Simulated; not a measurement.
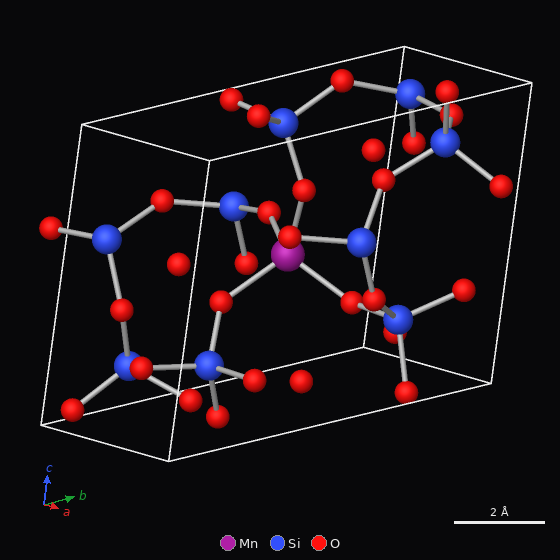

An orthographic ball-and-stick view of the structure, slightly off an axis. Lines trace the edges of the supercell. The host is SiO2, in a cell of 27 sites, and the cell carries a charge of -1.

### Identify the point defect.

Manganese on a silicon site (a substitutional impurity). It is bonded to four O in a distorted tetrahedral arrangement at about 1.8 Å.

Results below were computed with DFT PBE, scalar-relativistic, plane waves, PAW; the settings were wavefunction cutoff 420 eV, a 2×2×2 k-point grid, Gaussian smearing of 0.01 eV, collinear spins.

### Does the defect leave unpaired spin?

Yes, a net moment of 4.0 μB per cell in this solution.

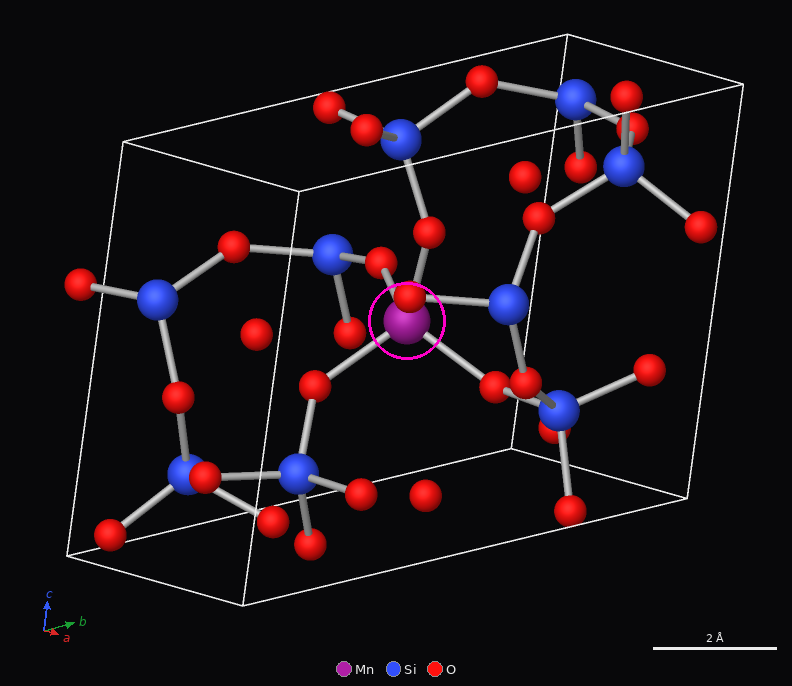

The same cell with a ring at the defect's site.

The atoms were relaxed in the host's cell with the program, DFT PBE, scalar-relativistic, plane waves, PAW.

Timing: the PBE relaxation behind this (27 atoms in its input) took 3.4 min on 4 threads of Intel Xeon at 2.5 GHz (Skylake/Cascade Lake), with a peak memory of 1.2 GiB. The machine was shared, so the time is rough. The program was a development build.
